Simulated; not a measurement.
# GeHO (doublet): the correlation ladder at distance Ge1–O2 = 3.543 Å, cc-pVDZ, part 2 of 2

Gaussian basis; cc-pVDZ, core rule «outside noble gas», up to 15 orbitals frozen. The steps go on from the part before.

### 11 CASSCF and MRCISD+Q(relaxed), 11 electrons in 9 orbitals

The input, in.yaml:

```yaml
crystal:
  periodic: [false, false, false]
  atoms:
    - {symbol: Ge, position_ang: [0.000000, -0.068685, 0.621772]}
    - {symbol: O, position_ang: [0.000000, 0.226948, -2.908872]}
    - {symbol: H, position_ang: [0.000000, 1.347545, 1.363857]}
basis:
  gaussian: {orbitals: cc-pVDZ}
magnetization: {spin_polarized: false, initial_magnetization: 1}
correlation: {method: fic_mrcisd_q_relaxed, electrons: outside_noble_gas, active_space: {window: {electrons: 11, orbitals: 9}, shells: [{species: Ge, l: s, shell: 4}, {species: Ge, l: p, shell: 4}, {species: H, l: s, shell: 1}, {species: O, l: s, shell: 2}, {species: O, l: p, shell: 2}]}}
```

Run with:

```console
dft run in.yaml --threads 1 --pin off --events-out ev --progress --plain --max-ram 2393MiB
```

Output (excerpt; [...] marks lines left out):

```text
Functional definition: HF
  name "HF"
  cite "Fock, Z. Phys. 61, 126 (1930) doi:10.1007/BF01340294"
  parent pbe
[...]
810 factors; integrals over basis functions are off by at most 1.3e-7 eV
[...]
mean field -58518.85413434 eV, -2150.5282239330 hartree, gradient 1.2e-6 eV, S^2 0.750000; 21 other end points of the search recorded, 0 dependent functions left out
reference -58518.85413434 eV, -2150.5282239330 hartree; 21, 20 occupied and 25, 26 virtual orbitals, 810 factors
state -58523.01658270 eV, -2150.6811910887 hartree
contracted CI cycle   1: correlation 0.00000000 eV, 0.0000000000 hartree, residual 2.14e1 eV
contracted CI cycle   2: correlation -4.48551507 eV, -0.1648396386 hartree, residual 2.96e0 eV
contracted CI cycle   3: correlation -4.59473177 eV, -0.1688532782 hartree, residual 1.24e0 eV
[...]
contracted CI cycle   6: correlation -4.61737228 eV, -0.1696853014 hartree, residual 7.88e-2 eV
contracted CI cycle   7: correlation -4.61751028 eV, -0.1696903730 hartree, residual 5.29e-2 eV
contracted CI cycle   8: correlation -4.61758606 eV, -0.1696931577 hartree, residual 3.75e-2 eV
contracted CI cycle   9: correlation -4.61762120 eV, -0.1696944490 hartree, residual 3.25e-2 eV
contracted CI cycle  10: correlation -4.61764393 eV, -0.1696952845 hartree, residual 2.36e-2 eV
contracted CI cycle  11: correlation -4.61765652 eV, -0.1696957472 hartree, residual 1.28e-2 eV
contracted CI cycle  12: correlation -4.61765948 eV, -0.1696958561 hartree, residual 7.48e-3 eV
contracted CI cycle  13: correlation -4.61766041 eV, -0.1696958902 hartree, residual 2.96e-3 eV
contracted CI cycle  14: correlation -4.61766057 eV, -0.1696958961 hartree, residual 1.34e-3 eV
state -58523.01658270 eV, -2150.6811910887 hartree; corrected -58527.92533163 eV, -2150.8615842847 hartree
Total energy: -58527.92533163 eV, -2150.8615842847 hartree
Checks for a lower state left out: starts, orbital_swaps
```

Wall time 13 s (1 thread of Arm Neoverse V2, shared host); peak memory 0.34 GiB.

From the report: 5,292 determinants; active occupations 2.00, 2.00, 1.98, 1.94, 1.22, 1.00, 0.78, 0.05, 0.03.

### 12 CASSCF and NEVPT2, 11 electrons in 9 orbitals

The input, in.yaml:

```yaml
crystal:
  periodic: [false, false, false]
  atoms:
    - {symbol: Ge, position_ang: [0.000000, -0.068685, 0.621772]}
    - {symbol: O, position_ang: [0.000000, 0.226948, -2.908872]}
    - {symbol: H, position_ang: [0.000000, 1.347545, 1.363857]}
basis:
  gaussian: {orbitals: cc-pVDZ}
magnetization: {spin_polarized: false, initial_magnetization: 1}
correlation: {method: sc_nevpt2, electrons: outside_noble_gas, active_space: {window: {electrons: 11, orbitals: 9}, shells: [{species: Ge, l: s, shell: 4}, {species: Ge, l: p, shell: 4}, {species: H, l: s, shell: 1}, {species: O, l: s, shell: 2}, {species: O, l: p, shell: 2}]}}
```

The command is unchanged.

Output (excerpt; [...] marks lines left out):

```text
Functional definition: HF
  name "HF"
  cite "Fock, Z. Phys. 61, 126 (1930) doi:10.1007/BF01340294"
  parent pbe
[...]
810 factors; integrals over basis functions are off by at most 1.3e-7 eV
[...]
mean field -58518.85413434 eV, -2150.5282239330 hartree, gradient 1.2e-6 eV, S^2 0.750000; 21 other end points of the search recorded, 0 dependent functions left out
reference -58518.85413434 eV, -2150.5282239330 hartree; 21, 20 occupied and 25, 26 virtual orbitals, 810 factors
state -58523.01658270 eV, -2150.6811910887 hartree
state -58523.01658270 eV, -2150.6811910887 hartree; corrected -58526.79892063 eV, -2150.8201894442 hartree
Total energy: -58526.79892063 eV, -2150.8201894442 hartree
Checks for a lower state left out: starts, orbital_swaps
```

It took 10 s on 1 thread of Arm Neoverse V2, shared host.

From the report: 5,292 determinants; active occupations 2.00, 2.00, 1.98, 1.94, 1.22, 1.00, 0.78, 0.05, 0.03.

### 13 How many determinants matter

Natural occupations of the CASSCF valence state about the gap (report; correlated orbitals 2 to 9): 2.000, 1.977, 1.941, 1.222, 1.000, 0.778, 0.051, 0.031. The count of effectively unpaired electrons, Σ n²(2 − n)², is 2.84; a single determinant of this spin has 1.

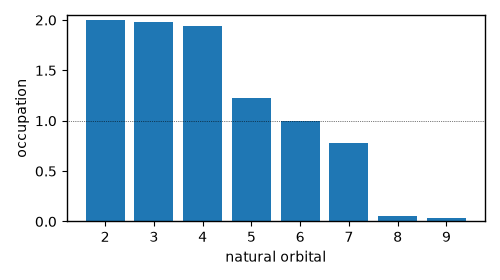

Natural occupations of the CASSCF valence state.

### 14 Misses and costs

No level here is safe as a reference; RCCSDT(Q) serves as a yardstick only. Rows without a time come out of other runs: HF, MP2 and CCSD of CCSD(T), CCSDT of CCSDT(Q), CASSCF and MRCISD of the multireference runs. The times of RCCSD(T), UCCSD(T) include forces.

Differences are taken before rounding.

```
                   method  energy from the lowest RHF (meV)  from RCCSDT(Q) (meV)  time
                      UHF                           -3498.0               +5631.6      
                     RMP2                           -6673.5               +2456.0      
                     UMP2                           -7946.9               +1182.6      
                     CISD                           -5896.1               +3233.4   8 s
                    RCCSD                           -8810.2                +319.3      
                    UCCSD                           -8948.6                +180.9      
                 RCCSD(T)                           -8996.0                +133.5  32 s
                 UCCSD(T)                           -9011.0                +118.5  49 s
                  BCCD(T)                           -8991.4                +138.1  28 s
                   RCCSDT                           -9013.2                +116.3      
                RCCSDT(Q)                           -9129.5                     0  82 s
              CASSCF pair                           -3282.0               +5847.5      
              NEVPT2 pair                           -8005.3               +1124.2  14 s
              MRCISD pair                           -8593.3                +536.2      
            MRCISD+Q pair                           -9049.0                 +80.5  15 s
           CASSCF valence                           -4162.5               +4967.0      
           NEVPT2 valence                           -7944.8               +1184.7  10 s
           MRCISD valence                           -8762.3                +367.2      
         MRCISD+Q valence                           -9048.9                 +80.6  12 s
MRCISD+Q(relaxed) valence                           -9071.2                 +58.3  13 s
```

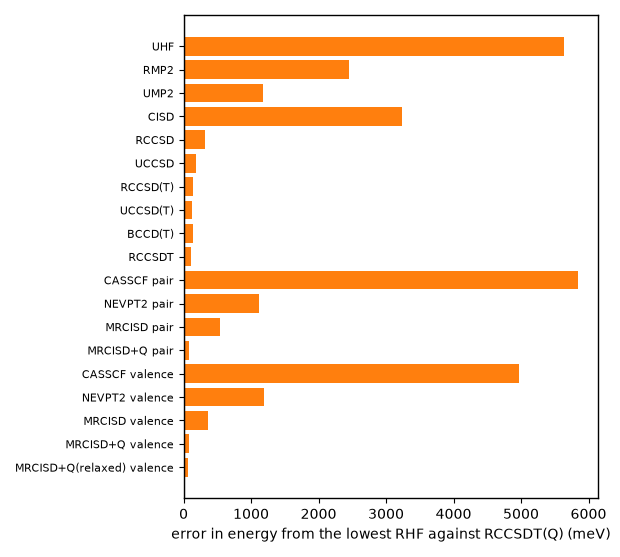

Error of each method against RCCSDT(Q).

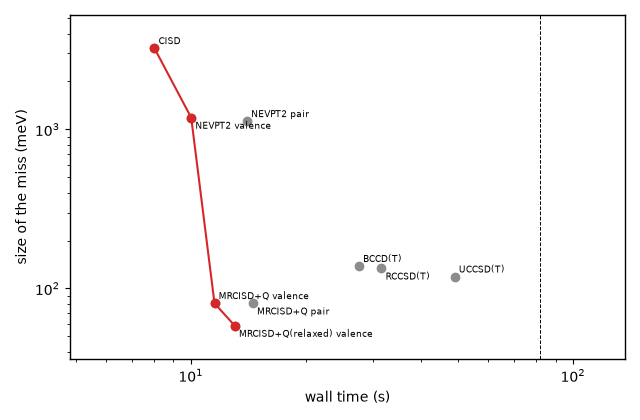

Accuracy for the time spent; red marks the levels that beat every quicker one drawn (of those quicker than the yardstick), and the dashed line is the time of RCCSDT(Q). Times are from a shared host.

Left out of the table: RHF (another determinant or state than the rows shown).

The program flags RCCSD(T), BCCD(T), RCCSDT(Q) as in doubt (see the logs), so the zero of the table is itself unsure.

### 15 Results

What follows sums up all 2 parts.

```
                      quantity        value
RCCSDT(Q) below the RHF energy   -9.1295 eV
           RMP2 from RCCSDT(Q)  +2456.0 meV
           UMP2 from RCCSDT(Q)  +1182.6 meV
          RCCSD from RCCSDT(Q)   +319.3 meV
       RCCSD(T) from RCCSDT(Q)   +133.5 meV
       UCCSD(T) from RCCSDT(Q)   +118.5 meV
    NEVPT2 pair from RCCSDT(Q)  +1124.2 meV
  MRCISD+Q pair from RCCSDT(Q)    +80.5 meV
 NEVPT2 valence from RCCSDT(Q)  +1184.7 meV
                 T1 diagnostic        0.276
effectively unpaired electrons         2.84
```

RCCSD(T) lands +133.5 meV from the yardstick (1.5 % of the correlation energy). With 2.8 effectively unpaired electrons against 1 the state is strongly multireference. Coupled cluster took another determinant than the lowest Hartree-Fock one. Warnings: spin contamination; coupled cluster took another determinant than the lowest; large T1 diagnostic.
